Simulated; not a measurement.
# GaH3+ (doublet): from Hartree-Fock to the top rungs at distance Ga1–H3 = 3.335 Å, cc-pVDZ, part 2 of 2

Gaussian basis; cc-pVDZ, core rule «outside noble gas», up to 14 orbitals frozen.

**8. CCSDT(Q) on UHF**

in.yaml

```yaml
crystal:
  periodic: [false, false, false]
  atoms:
    - {symbol: Ga, position_ang: [0.000000, 0.023342, 0.024901]}
    - {symbol: H, position_ang: [0.000000, -2.049249, 0.024901]}
    - {symbol: H, position_ang: [0.000000, 0.289144, -3.299490]}
    - {symbol: H, position_ang: [0.000000, 0.145447, 1.552071]}
basis:
  gaussian: {orbitals: cc-pVDZ}
total_charge: 1
magnetization: {spin_polarized: true, initial_magnetization: 1}
correlation: {method: ccsdt_q, electrons: outside_noble_gas}
```

The run is started by

```sh
$ dft run in.yaml --threads 1 --pin off --events-out ev --progress --plain --max-ram 2393MiB
```

What it wrote:

```text
Functional definition: HF
  name "HF"
  cite "Fock, Z. Phys. 61, 126 (1930) doi:10.1007/BF01340294"
  parent pbe
  exchange = exact_x
  correlation = 0
800 factors; integrals over basis functions are off by at most 2.0e-7 eV
mean field evaluation 1: about -52364.6876 eV, gradient 8.8e0 eV
mean field evaluation 2: about -52364.6959 eV, gradient 8.8e0 eV
mean field evaluation 4: about -52367.3128 eV, gradient 2.2e0 eV
mean field evaluation 8: about -52367.4196 eV, gradient 4.0e-1 eV
mean field evaluation 16: about -52368.3328 eV, gradient 4.9e-6 eV
mean field evaluation 32: about -52368.2419 eV, gradient 5.4e-3 eV
mean field evaluation 64: about -52367.6476 eV, gradient 1.5e0 eV
mean field evaluation 96: about -52368.2419 eV, gradient 1.0e-6 eV
mean field evaluation 128: about -52367.3649 eV, gradient 5.8e0 eV
mean field evaluation 160: about -52366.2799 eV, gradient 1.6e-2 eV
mean field evaluation 192: about -52368.0265 eV, gradient 6.0e-4 eV
mean field evaluation 224: about -52366.2799 eV, gradient 1.2e-2 eV
mean field evaluation 256: about -52362.1894 eV, gradient 3.6e0 eV
mean field evaluation 288: about -52364.0856 eV, gradient 1.1e0 eV
mean field evaluation 320: about -52357.2835 eV, gradient 1.2e1 eV
mean field evaluation 352: about -52366.6174 eV, gradient 2.9e0 eV
mean field -52368.33284114 eV, -1924.5007353811 hartree, gradient 4.9e-6 eV, S^2 1.567309; 15 other end points of the search recorded, 0 dependent functions left out
determinant -52368.33284114 eV, -1924.5007353811 hartree, with singles and doubles -52369.75672295 eV, -1924.5530620725 hartree
determinant -52368.24188545 eV, -1924.4973928211 hartree, with singles and doubles -52369.68653424 eV, -1924.5504826850 hartree
determinant -52368.02645370 eV, -1924.4894758504 hartree, with singles and doubles -52369.23502959 eV, -1924.5338901948 hartree
determinant -52366.27993988 eV, -1924.4252926511 hartree, with singles and doubles -52368.38311402 eV, -1924.5025828753 hartree
determinant -52368.33284114 eV, -1924.5007353811 hartree, with singles and doubles -52369.85043380 eV, -1924.5565058825 hartree
determinant -52368.24188545 eV, -1924.4973928211 hartree, with singles and doubles -52369.81385318 eV, -1924.5551615697 hartree
determinant -52368.02645370 eV, -1924.4894758504 hartree, with singles and doubles -52369.28258762 eV, -1924.5356379205 hartree
determinant -52367.42140218 eV, -1924.4672406169 hartree, with singles and doubles -52369.92454252 eV, -1924.5592293276 hartree
determinant -52365.60606765 eV, -1924.4005283035 hartree, with singles and doubles -52369.04650900 eV, -1924.5269621912 hartree
14 core orbitals not correlated: weight in the atoms' cores, before any rotation towards them, 0.998 or more for the frozen orbitals, at most 0.001 for the correlated occupied ones
reference -52368.33284114 eV, -1924.5007353811 hartree; 3, 2 occupied and 25, 26 virtual orbitals, 800 factors
second order -0.90044572 eV of doubles, -0.00000000 eV of singles
cycle   1  -1.14479794 eV  change   -2.4e-1 eV  update   5.4e-2
cycle   2  -1.32693720 eV  change   -1.8e-1 eV  update   3.5e-2
cycle   3  -1.38138661 eV  change   -5.4e-2 eV  update   2.4e-2
cycle   4  -1.43066336 eV  change   -4.9e-2 eV  update   1.9e-2
cycle   5  -1.46648700 eV  change   -3.6e-2 eV  update   1.5e-2
cycle   6  -1.49466550 eV  change   -2.8e-2 eV  update   1.3e-2
cycle   7  -1.53891214 eV  change   -4.4e-2 eV  update   1.1e-2
cycle   8  -1.58355997 eV  change   -4.5e-2 eV  update   8.3e-3
cycle   9  -1.60289278 eV  change   -1.9e-2 eV  update   5.6e-3
cycle  10  -1.61696946 eV  change   -1.4e-2 eV  update   3.5e-3
cycle  11  -1.62731971 eV  change   -1.0e-2 eV  update   2.3e-3
cycle  12  -1.62753677 eV  change   -2.2e-4 eV  update   1.1e-3
cycle  13  -1.62883675 eV  change   -1.3e-3 eV  update   5.6e-4
cycle  14  -1.62852307 eV  change    3.1e-4 eV  update   3.7e-4
cycle  15  -1.62850443 eV  change    1.9e-5 eV  update   2.7e-4
cycle  16  -1.62871773 eV  change   -2.1e-4 eV  update   2.4e-4
cycle  17  -1.62878279 eV  change   -6.5e-5 eV  update   2.1e-4
cycle  18  -1.62888711 eV  change   -1.0e-4 eV  update   1.9e-4
cycle  19  -1.62856030 eV  change    3.3e-4 eV  update   1.5e-4
cycle  20  -1.62848933 eV  change    7.1e-5 eV  update   7.0e-5
cycle  21  -1.62849275 eV  change   -3.4e-6 eV  update   4.1e-5
cycle  22  -1.62854678 eV  change   -5.4e-5 eV  update   2.4e-5
cycle  23  -1.62858348 eV  change   -3.7e-5 eV  update   1.2e-5
cycle  24  -1.62859956 eV  change   -1.6e-5 eV  update   5.6e-6
cycle  25  -1.62860549 eV  change   -5.9e-6 eV  update   3.0e-6
cycle  26  -1.62860990 eV  change   -4.4e-6 eV  update   1.9e-6
cycle  27  -1.62861341 eV  change   -3.5e-6 eV  update   1.3e-6
cycle  28  -1.62861470 eV  change   -1.3e-6 eV  update   8.1e-7
cycle  29  -1.62861514 eV  change   -4.4e-7 eV  update   5.0e-7
cycle  30  -1.62861517 eV  change   -3.1e-8 eV  update   3.2e-7
perturbative correction -0.00485011 eV, -0.0001782383 hartree
Total energy: -52369.96630642 eV, -1924.5607641229 hartree
```

Wall time 11 s (1 thread of Arm Neoverse V1, shared host).

From the report: ⟨S²⟩ of the determinant 1.567 (pure doublet: 0.75); correlation -1.6335 eV; T1 0.144; largest double amplitude 0.23. The determinant of CCSDT(Q) (⟨S²⟩ 1.57) is far from a pure spin state, so its energy mixes those of several spin states; high orders of coupled cluster remove much of that, low ones don't.

**9. CASSCF and MRCISD+Q, 3 electrons in 3 orbitals**

in.yaml: that of step 8 with these lines changed.

```diff
@@ -10,3 +10,3 @@
 total_charge: 1
-magnetization: {spin_polarized: true, initial_magnetization: 1}
-correlation: {method: ccsdt_q, electrons: outside_noble_gas}
+magnetization: {spin_polarized: false, initial_magnetization: 1}
+correlation: {method: fic_mrcisd_q, electrons: outside_noble_gas, active_space: {window: {electrons: 3, orbitals: 3}}}
```

Launched as before.

What it wrote:

```text
Functional definition: HF
  name "HF"
  cite "Fock, Z. Phys. 61, 126 (1930) doi:10.1007/BF01340294"
  parent pbe
  exchange = exact_x
  correlation = 0
450 factors; integrals over basis functions are off by at most 1.4e-3 eV
mean field evaluation 1: about -52364.4121 eV, gradient 1.0e1 eV
mean field evaluation 2: about -52364.4186 eV, gradient 1.0e1 eV
mean field evaluation 4: about -52366.7918 eV, gradient 3.8e0 eV
mean field evaluation 8: about -52367.4195 eV, gradient 3.4e-1 eV
mean field evaluation 16: about -52367.4217 eV, gradient 1.8e-6 eV
mean field -52367.42171962 eV, -1924.4672522829 hartree, gradient 1.8e-6 eV, S^2 0.750000; 2 other end points of the search recorded, 0 dependent functions left out
reference -52367.42171962 eV, -1924.4672522829 hartree; 17, 16 occupied and 25, 26 virtual orbitals, 450 factors
state -52368.64671256 eV, -1924.5122699429 hartree
contracted CI cycle   1: correlation 0.00000000 eV, 0.0000000000 hartree, residual 7.55e0 eV
contracted CI cycle   2: correlation -1.20693176 eV, -0.0443539240 hartree, residual 1.50e0 eV
contracted CI cycle   3: correlation -1.27124059 eV, -0.0467172301 hartree, residual 5.45e-1 eV
contracted CI cycle   4: correlation -1.28296694 eV, -0.0471481654 hartree, residual 2.91e-1 eV
contracted CI cycle   5: correlation -1.28535815 eV, -0.0472360406 hartree, residual 1.10e-1 eV
contracted CI cycle   6: correlation -1.28567015 eV, -0.0472475066 hartree, residual 4.25e-2 eV
contracted CI cycle   7: correlation -1.28571309 eV, -0.0472490847 hartree, residual 1.34e-2 eV
contracted CI cycle   8: correlation -1.28571727 eV, -0.0472492380 hartree, residual 5.15e-3 eV
contracted CI cycle   9: correlation -1.28571788 eV, -0.0472492606 hartree, residual 1.72e-3 eV
contracted CI cycle  10: correlation -1.28571797 eV, -0.0472492640 hartree, residual 6.39e-4 eV
state -52368.64671256 eV, -1924.5122699429 hartree; corrected -52369.99124347 eV, -1924.5616805426 hartree
Total energy: -52369.99124347 eV, -1924.5616805426 hartree
```

Run time: 1.1 s. Hardware: 1 thread of Arm Neoverse V1, shared host.

From the report: 9 determinants; active occupations 1.76, 1.00, 0.24.

**10. CASSCF and NEVPT2, 3 electrons in 3 orbitals**

in.yaml: that of step 9 with these lines changed.

```diff
@@ -11,2 +11,2 @@
 magnetization: {spin_polarized: false, initial_magnetization: 1}
-correlation: {method: fic_mrcisd_q, electrons: outside_noble_gas, active_space: {window: {electrons: 3, orbitals: 3}}}
+correlation: {method: sc_nevpt2, electrons: outside_noble_gas, active_space: {window: {electrons: 3, orbitals: 3}}}
```

The command is unchanged.

What it wrote:

```text
Functional definition: HF
  name "HF"
  cite "Fock, Z. Phys. 61, 126 (1930) doi:10.1007/BF01340294"
  parent pbe
  exchange = exact_x
  correlation = 0
450 factors; integrals over basis functions are off by at most 1.4e-3 eV
mean field evaluation 1: about -52364.4121 eV, gradient 1.0e1 eV
mean field evaluation 2: about -52364.4186 eV, gradient 1.0e1 eV
mean field evaluation 4: about -52366.7918 eV, gradient 3.8e0 eV
mean field evaluation 8: about -52367.4195 eV, gradient 3.4e-1 eV
mean field evaluation 16: about -52367.4217 eV, gradient 1.8e-6 eV
mean field -52367.42171962 eV, -1924.4672522829 hartree, gradient 1.8e-6 eV, S^2 0.750000; 2 other end points of the search recorded, 0 dependent functions left out
reference -52367.42171962 eV, -1924.4672522829 hartree; 17, 16 occupied and 25, 26 virtual orbitals, 450 factors
state -52368.64671256 eV, -1924.5122699429 hartree
state -52368.64671256 eV, -1924.5122699429 hartree; corrected -52369.55315927 eV, -1924.5455812450 hartree
Total energy: -52369.55315927 eV, -1924.5455812450 hartree
```

It took 0.96 s on 1 thread of Arm Neoverse V1, shared host.

From the report: 9 determinants; active occupations 1.76, 1.00, 0.24.

**11. Full CI**

in.yaml: that of step 10 with these lines changed.

```diff
@@ -11,2 +11,2 @@
 magnetization: {spin_polarized: false, initial_magnetization: 1}
-correlation: {method: sc_nevpt2, electrons: outside_noble_gas, active_space: {window: {electrons: 3, orbitals: 3}}}
+correlation: {method: fci, electrons: outside_noble_gas}
```

The command is unchanged.

What it wrote:

```text
Functional definition: HF
  name "HF"
  cite "Fock, Z. Phys. 61, 126 (1930) doi:10.1007/BF01340294"
  parent pbe
  exchange = exact_x
  correlation = 0
800 factors; integrals over basis functions are off by at most 2.0e-7 eV
mean field evaluation 1: about -52364.4103 eV, gradient 1.0e1 eV
mean field evaluation 2: about -52364.4188 eV, gradient 1.0e1 eV
mean field evaluation 4: about -52366.7926 eV, gradient 3.8e0 eV
mean field evaluation 8: about -52367.4200 eV, gradient 3.4e-1 eV
mean field evaluation 16: about -52367.4218 eV, gradient 2.1e-6 eV
mean field -52367.42178135 eV, -1924.4672545511 hartree, gradient 2.1e-6 eV, S^2 0.750000; 2 other end points of the search recorded, 0 dependent functions left out
mean field evaluation 32: about -52367.5282 eV, gradient 1.2e0 eV
unrestricted determinant -52368.33284114 eV, -1924.5007353811 hartree, S^2 1.5673
14 core orbitals not correlated: weight in the atoms' cores, before any rotation towards them, 0.999 or more for the frozen orbitals, at most 0.000 for the correlated occupied ones
reference -52367.42178135 eV, -1924.4672545511 hartree; 3, 2 occupied and 25, 26 virtual orbitals, 800 factors
state -52369.97605687 eV, -1924.5611224454 hartree
Total energy: -52369.97605687 eV, -1924.5611224454 hartree
```

It took 5.5 s on 1 thread of Arm Neoverse V1, shared host.

From the report: 630,336 determinants, symmetry A'.

**12. Natural occupations**

Natural occupations of the FCI state about the gap (report; correlated orbitals 1 to 10): 1.942, 1.755, 1.001, 0.230, 0.028, 0.013, 0.011, 0.005, 0.004, 0.004. The count of effectively unpaired electrons, Σ n²(2 − n)², is 1.37; a single determinant of this spin has 1.

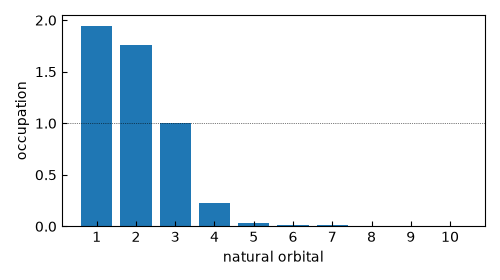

Natural occupations of the FCI state.

**13. The ladder**

The yardstick is full CI for this spin, exact in this basis with these frozen cores. Rows without a time are mean-field rows or come out of runs for another level: lower rungs of the coupled-cluster runs, CASSCF and MRCISD of the multireference runs, or the Hartree-Fock search.

Differences are taken before rounding.

```
       method  energy from the lowest ROHF (kJ/mol)  from FCI (kJ/mol)    time
          ROHF                                  0.0             +246.5        
          UHF                                -87.9             +158.6        
         RMP2                               -158.3              +88.1        
         UMP2                               -174.8              +71.7        
         CISD                               -229.5              +16.9  0.81 s
        RCCSD                               -238.7               +7.7        
        UCCSD                               -234.3              +12.1        
     RCCSD(T)                               -244.4               +2.0   3.9 s
     UCCSD(T)                               -239.2               +7.2   4.7 s
      BCCD(T)                               -244.1               +2.4   4.2 s
       RCCSDT                               -246.4                0.0        
       UCCSDT                               -245.0               +1.4        
    RCCSDT(Q)                               -246.5                0.0    10 s
    UCCSDT(Q)                               -245.5               +0.9    11 s
  CASSCF pair                               -118.2             +128.3        
  NEVPT2 pair                               -205.7              +40.8  0.96 s
  MRCISD pair                               -242.2               +4.2        
MRCISD+Q pair                               -247.9               -1.5   1.1 s
          FCI                               -246.5                  0   5.5 s
```

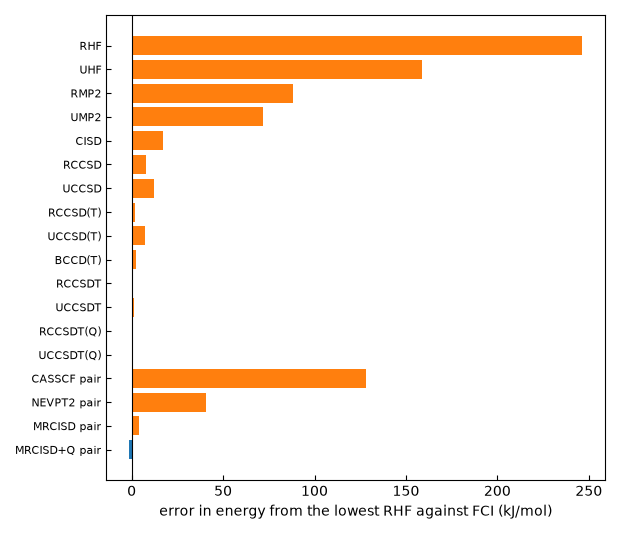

How far each level lands from FCI.

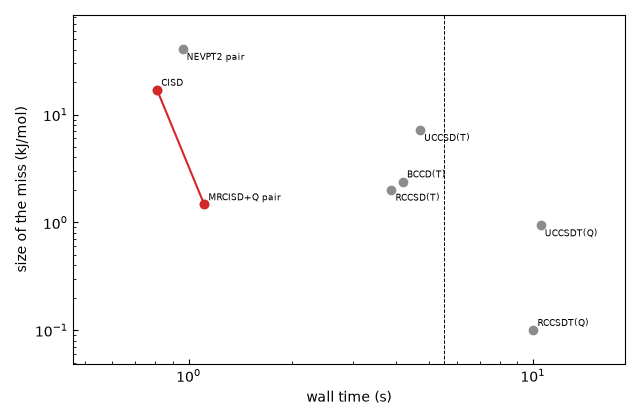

Accuracy for the time spent; red marks the levels that beat every quicker one drawn (of those quicker than the yardstick), and the dashed line is the time of FCI. Misses under 0.1 kJ/mol are drawn at that value. Times are from a shared host.

**14. Outcome**

The summary covers parts 1 to 2.

| quantity | value |
| --- | --- |
| FCI from the ROHF energy | -2.5543 eV |
| RMP2 from FCI | +88.1 kJ/mol |
| UMP2 from FCI | +71.7 kJ/mol |
| RCCSD from FCI | +7.7 kJ/mol |
| RCCSD(T) from FCI | +2.0 kJ/mol |
| UCCSD(T) from FCI | +7.2 kJ/mol |
| RCCSDT(Q) from FCI | 0.0 kJ/mol |
| UCCSDT(Q) from FCI | +0.9 kJ/mol |
| NEVPT2 pair from FCI | +40.8 kJ/mol |
| MRCISD+Q pair from FCI | -1.5 kJ/mol |
| levels within 1 kcal/mol (43 meV) | RCCSD(T), BCCD(T), RCCSDT, UCCSDT, RCCSDT(Q), UCCSDT(Q), MRCISD+Q pair |
| T1 diagnostic | 0.048 |
| effectively unpaired electrons | 1.37 |

In words: RCCSD(T) lands +2.0 kJ/mol from the yardstick (0.8 % of the correlation energy). CCSD(T) misses by +2.0 kJ/mol on the restricted determinant and by +7.2 kJ/mol on the unrestricted one; the two need not hold the same state or core. MRCISD+Q pair falls below full CI: the +Q correction isn't variational, and the cores differ from full CI's. The occupations show static correlation (1.37 effectively unpaired electrons where one determinant has 1). Of the multireference levels listed MRCISD+Q pair comes nearest in total energy (-1.5 kJ/mol), which doesn't show that its space is the better one. These misses are within one basis, not against nature; the frozen cores of restricted and unrestricted runs differ, which can shift their rows.

Levels on UHF freeze UHF's core orbitals, full CI those of ROHF, so the U rows can settle a little off it for that reason alone.

With open shells the CI space here admits some higher excitations, so it is larger than plain CISD.

For cost: MRCISD+Q pair gets within 1.5 kJ/mol in 1.1 s, where FCI took 5.5 s; the quickest level in the cost chart, CISD, takes 0.81 s and misses by 16.9 kJ/mol.
